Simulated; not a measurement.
**BPHCl (singlet): correlated methods under varied settings**

Aim: run BPHCl (singlet) at one geometry under a spread of methods and options, and see what each costs and gives.

Program: an electronic-structure code, Gaussian basis. Level of theory: the settings change from run to run. These are calculated values, not measurements.

9 further runs of the same task are left out: 4 that didn't finish, 5 set aside as unsound or not needed.

**1. The system**

The geometry is a PBE0/def2-TZVP stationary point (not a proven minimum).

4 atoms, charge 0, spin multiplicity 1.

Atoms are counted from 1 here; the program's logs count them from 0.

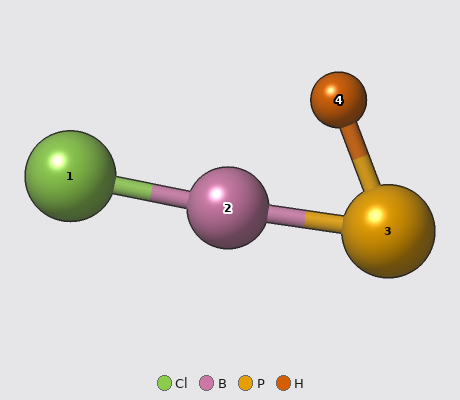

The geometry (chlorine green, boron pink, phosphorus amber, hydrogen orange); atoms are numbered from 1 in the order of the file.

**2. HF/cc-pVDZ**

Contents of in.yaml:

```yaml
crystal:
  periodic: [false, false, false]
  atoms:
    - {symbol: Cl, position_ang: [-0.000015, -0.280763, 1.937572]}
    - {symbol: B, position_ang: [0.000032, -0.350509, 0.247624]}
    - {symbol: P, position_ang: [-0.000016, -0.328377, -1.458560]}
    - {symbol: H, position_ang: [-0.000001, 0.959649, -0.726635]}
basis:
  gaussian: {orbitals: cc-pVDZ}
magnetization: {spin_polarized: true, initial_magnetization: 0}
hamiltonian: {xc: hf}
scf: {lower_state_search: off}
output: {orbitals: {seedname: orbitals}}
```

On the command line:

```console
dft run in.yaml --threads 1 --pin off --events-out ev --progress --plain --max-ram 2393MiB
```

Standard output:

```text
Functional definition: HF
  name "HF"
  cite "Fock, Z. Phys. 61, 126 (1930) doi:10.1007/BF01340294"
  parent pbe
  exchange = exact_x
  correlation = 0
these checks for a lower state are left out or cut short: stability, starts, cluster_reference, orbital_swaps, neighbouring_geometries, increment
562 factors; integrals over basis functions are off by at most 1.5e-3 eV
mean field evaluation 1: about -22461.8905 eV, gradient 9.9e0 eV
mean field evaluation 2: about -22461.9422 eV, gradient 1.0e1 eV
mean field evaluation 4: about -22462.8442 eV, gradient 1.6e0 eV
mean field evaluation 8: about -22462.8838 eV, gradient 1.4e-1 eV
mean field -22462.88423950 eV, -825.4957699119 hartree, gradient 1.4e-6 eV, S^2 0.000000; 0 other end points of the search recorded, 0 dependent functions left out
reference -22462.88423950 eV, -825.4957699119 hartree; 19, 19 occupied and 36, 36 virtual orbitals, 562 factors
Total energy: -22462.88423950 eV, -825.4957699119 hartree
Checks for a lower state left out: stability, starts, cluster_reference, orbital_swaps, neighbouring_geometries, increment
```

Run time: 0.48 s. Hardware: 1 thread of Arm Neoverse V1, shared host.

From the report: ⟨S²⟩ of the determinant 0.000 (pure singlet: 0.00).

**3. BCCD(T) on RHF/cc-pVDZ**

in.yaml, as its differences from that of step 2:

```diff
@@ -9,5 +9,5 @@
   gaussian: {orbitals: cc-pVDZ}
-magnetization: {spin_polarized: true, initial_magnetization: 0}
-hamiltonian: {xc: hf}
-scf: {lower_state_search: off}
-output: {orbitals: {seedname: orbitals}}
+magnetization: {spin_polarized: false}
+correlation: {method: bccd_t, electrons: outside_noble_gas}
+accuracy: high
+output: {forces: true}
```

Launched as before.

Standard output (excerpt; [...] marks lines left out):

```text
Functional definition: HF
  name "HF"
  cite "Fock, Z. Phys. 61, 126 (1930) doi:10.1007/BF01340294"
  parent pbe
[...]
1177 factors; integrals over basis functions are off by at most 4.0e-9 eV
[...]
mean field -22462.88427224 eV, -825.4957711150 hartree, gradient 7.4e-8 eV, S^2 0.000000; 0 other end points of the search recorded, 0 dependent functions left out
11 core orbitals not correlated: weight in the atoms' cores, before any rotation towards them, 1.000 or more for the frozen orbitals, at most 0.000 for the correlated occupied ones
reference -22462.88427224 eV, -825.4957711150 hartree; 8, 8 occupied and 36, 36 virtual orbitals, 1177 factors
second order -9.08456950 eV of doubles, -0.00000000 eV of singles
cycle   1  -9.58190901 eV  change   -5.0e-1 eV  update   8.5e-2
[...]
cycle  23  -9.87447466 eV  change  -2.6e-10 eV  update   1.3e-9
perturbative correction -0.41415082 eV, -0.0152197621 hartree
[...]
Total energy: -22473.17289772 eV, -825.8738711276 hartree
Atom 0 at    -0.000015    -0.280763     1.937572 Å, force     0.000046     0.031453     0.979871 eV/Å
Atom 1 at     0.000032    -0.350509     0.247624 Å, force    -0.000082    -0.086801     0.263047 eV/Å
Atom 2 at    -0.000016    -0.328377    -1.458560 Å, force     0.000039    -0.189468    -1.318284 eV/Å
Atom 3 at    -0.000001     0.959649    -0.726635 Å, force    -0.000003     0.244816     0.075366 eV/Å
Dipole moment:    -0.000003     0.066511     0.194241 e Å
```

Run time: 10 s. Hardware: 1 thread of Arm Neoverse V1, shared host; peak memory 0.26 GiB.

From the report: correlation -10.2886 eV; largest double amplitude 0.10.

**4. BCCD(T) on RHF/cc-pVDZ**

in.yaml, as its differences from that of step 3:

```diff
@@ -10,4 +10,3 @@
 magnetization: {spin_polarized: false}
-correlation: {method: bccd_t, electrons: outside_noble_gas}
-accuracy: high
-output: {forces: true}
+hamiltonian: {pseudopotentials: {relativity: scalar}}
+correlation: {method: bccd_t, electrons: valence}
```

Launched as before.

Standard output (excerpt; [...] marks lines left out):

```text
Functional definition: HF
  name "HF"
  cite "Fock, Z. Phys. 61, 126 (1930) doi:10.1007/BF01340294"
  parent pbe
[...]
561 factors; integrals over basis functions are off by at most 1.5e-3 eV
[...]
mean field -22516.72851851 eV, -827.4745106686 hartree, gradient 2.0e-6 eV, S^2 0.000000; 0 other end points of the search recorded, 0 dependent functions left out
11 core orbitals not correlated: weight in the atoms' cores, before any rotation towards them, 1.000 or more for the frozen orbitals, at most 0.000 for the correlated occupied ones
reference -22516.72851851 eV, -827.4745106686 hartree; 8, 8 occupied and 36, 36 virtual orbitals, 561 factors
second order -9.09142273 eV of doubles, -0.00000000 eV of singles
cycle   1  -9.58689992 eV  change   -5.0e-1 eV  update   8.5e-2
[...]
cycle  10  -9.87956542 eV  change    6.1e-6 eV  update   9.2e-6
perturbative correction -0.41484407 eV, -0.0152452383 hartree
Total energy: -22527.02292800 eV, -827.8528232393 hartree
Relativity: scalar
```

Run time: 1.2 s. Hardware: 1 thread of Arm Neoverse V1, shared host.

From the report: correlation -10.2944 eV; largest double amplitude 0.10.

**5. CCSD on UHF/cc-pVDZ**

in.yaml, as its differences from that of step 4:

```diff
@@ -9,4 +9,4 @@
   gaussian: {orbitals: cc-pVDZ}
-magnetization: {spin_polarized: false}
-hamiltonian: {pseudopotentials: {relativity: scalar}}
-correlation: {method: bccd_t, electrons: valence}
+magnetization: {spin_polarized: true, initial_magnetization: 0}
+correlation: {method: ccsd, electrons: outside_noble_gas, diis_vectors: 12}
+output: {forces: true}
```

Launched as before.

Standard output (excerpt; [...] marks lines left out):

```text
Functional definition: HF
  name "HF"
  cite "Fock, Z. Phys. 61, 126 (1930) doi:10.1007/BF01340294"
  parent pbe
[...]
562 factors; integrals over basis functions are off by at most 1.5e-3 eV
[...]
mean field -22462.88423950 eV, -825.4957699119 hartree, gradient 1.4e-6 eV, S^2 0.000000; 2 other end points of the search recorded, 0 dependent functions left out
11 core orbitals not correlated: weight in the atoms' cores, before any rotation towards them, 1.000 or more for the frozen orbitals, at most 0.000 for the correlated occupied ones
reference -22462.88423950 eV, -825.4957699119 hartree; 8, 8 occupied and 36, 36 virtual orbitals, 562 factors
second order -9.08453276 eV of doubles, -0.00000000 eV of singles
cycle   1  -9.57435617 eV  change   -4.9e-1 eV  update   8.5e-2
[...]
cycle  13  -9.89562134 eV  change    1.2e-7 eV  update   1.9e-7
[...]
Total energy: -22472.77986084 eV, -825.8594272886 hartree
Atom 0 at    -0.000015    -0.280763     1.937572 Å, force     0.000051     0.034516     0.906073 eV/Å
Atom 1 at     0.000032    -0.350509     0.247624 Å, force    -0.000096    -0.100529     0.086442 eV/Å
Atom 2 at    -0.000016    -0.328377    -1.458560 Å, force     0.000050    -0.159138    -1.046294 eV/Å
Atom 3 at    -0.000001     0.959649    -0.726635 Å, force    -0.000005     0.225151     0.053778 eV/Å
Dipole moment:    -0.000002     0.063447     0.194492 e Å
```

It took 6 s on 1 thread of Arm Neoverse V1, shared host.

From the report: ⟨S²⟩ of the determinant 0.000 (pure singlet: 0.00); correlation -9.8956 eV; T1 0.016; largest double amplitude 0.10.

**6. MP2 on UHF/cc-pVDZ**

in.yaml, as its differences from that of step 5:

```diff
@@ -10,3 +10,2 @@
 magnetization: {spin_polarized: true, initial_magnetization: 0}
-correlation: {method: ccsd, electrons: outside_noble_gas, diis_vectors: 12}
-output: {forces: true}
+correlation: {method: mp2, electrons: outside_noble_gas}
```

Launched as before.

Standard output:

```text
Functional definition: HF
  name "HF"
  cite "Fock, Z. Phys. 61, 126 (1930) doi:10.1007/BF01340294"
  parent pbe
  exchange = exact_x
  correlation = 0
562 factors; integrals over basis functions are off by at most 1.5e-3 eV
mean field evaluation 1: about -22461.8905 eV, gradient 9.9e0 eV
mean field evaluation 2: about -22461.9422 eV, gradient 1.0e1 eV
mean field evaluation 4: about -22462.8442 eV, gradient 1.6e0 eV
mean field evaluation 8: about -22462.8838 eV, gradient 1.4e-1 eV
mean field evaluation 16: about -22462.5592 eV, gradient 2.1e0 eV
mean field -22462.88423950 eV, -825.4957699119 hartree, gradient 1.4e-6 eV, S^2 0.000000; 2 other end points of the search recorded, 0 dependent functions left out
11 core orbitals not correlated: weight in the atoms' cores, before any rotation towards them, 1.000 or more for the frozen orbitals, at most 0.000 for the correlated occupied ones
reference -22462.88423950 eV, -825.4957699119 hartree; 8, 8 occupied and 36, 36 virtual orbitals, 562 factors
second order -9.08453276 eV of doubles, -0.00000000 eV of singles
Total energy: -22471.96877226 eV, -825.8296203330 hartree
```

Wall time 0.81 s (1 thread of Arm Neoverse V1, shared host).

From the report: ⟨S²⟩ of the determinant 0.000 (pure singlet: 0.00).

**7. FCI/STO-3G**

in.yaml, as its differences from that of step 6:

```diff
@@ -8,4 +8,4 @@
 basis:
-  gaussian: {orbitals: cc-pVDZ}
-magnetization: {spin_polarized: true, initial_magnetization: 0}
-correlation: {method: mp2, electrons: outside_noble_gas}
+  gaussian: {orbitals: STO-3G}
+correlation: {method: fci, electrons: outside_noble_gas}
+output: {forces: true}
```

Launched as before.

Standard output (excerpt; [...] marks lines left out):

```text
Functional definition: HF
  name "HF"
  cite "Fock, Z. Phys. 61, 126 (1930) doi:10.1007/BF01340294"
  parent pbe
[...]
415 factors; integrals over basis functions are off by at most 4.0e-8 eV
[...]
mean field -22215.09860000 eV, -816.3898156154 hartree, gradient 1.5e-6 eV, S^2 0.000000; 0 other end points of the search recorded, 0 dependent functions left out; unrestricted orbitals would lower it
[...]
11 core orbitals not correlated: weight in the atoms' cores, before any rotation towards them, 1.000 or more for the frozen orbitals, at most 0.000 for the correlated occupied ones
reference -22215.09860000 eV, -816.3898156154 hartree; 8, 8 occupied and 5, 5 virtual orbitals, 415 factors
state -22218.80009532 eV, -816.5258430592 hartree
[...]
Total energy: -22218.80009532 eV, -816.5258430592 hartree
Atom 0 at    -0.000015    -0.280763     1.937572 Å, force    -0.000006     0.081298     2.389694 eV/Å
Atom 1 at     0.000032    -0.350509     0.247624 Å, force    -0.000085    -0.319377    -3.607019 eV/Å
Atom 2 at    -0.000016    -0.328377    -1.458560 Å, force     0.000100    -0.167717     1.345753 eV/Å
Atom 3 at    -0.000001     0.959649    -0.726635 Å, force    -0.000008     0.405796    -0.128427 eV/Å
Dipole moment:     0.000003     0.056851    -0.286868 e Å
```

Wall time 12 s (1 thread of Arm Neoverse V1, shared host).

From the report: 1,656,369 determinants, symmetry A.

**8. All runs side by side**

Where basis and cores are those of an earlier RCCSDT(Q)/cc-pVDZ run (-22473.2261 eV), and the state is the same kind, the miss against it is given.

```
                                  level         correlated  functions  energy (eV)  from RCCSDT(Q) (meV)    time
                             HF/cc-pVDZ                            55  -22462.8842               10341.9  0.48 s
                 BCCD(T) on RHF/cc-pVDZ  outside noble gas         55  -22473.1729                  53.2    10 s
BCCD(T) on RHF/cc-pVDZ (relativity set)            valence         55  -22527.0229                         1.2 s
                    CCSD on UHF/cc-pVDZ  outside noble gas         55  -22472.7799                 446.3     6 s
                     MP2 on UHF/cc-pVDZ  outside noble gas         55  -22471.9688                1257.3  0.81 s
                             FCI/STO-3G  outside noble gas         24  -22218.8001                          12 s
```

**9. Outcome**

| quantity | value |
| --- | --- |
| runs | 6 |
| quickest | HF/cc-pVDZ, 0.48 s |
| slowest | FCI/STO-3G, 12 s |

In words: Total energies in different bases, with other cores or another treatment of relativity can't be set against each other. FCI/STO-3G took 24 times as long as HF/cc-pVDZ; the jobs differ in more than the method. Among the correlated runs with a miss given, it spans +53 to +1257 meV. Hartree-Fock, CASSCF and CASCI lack dynamic correlation by design.
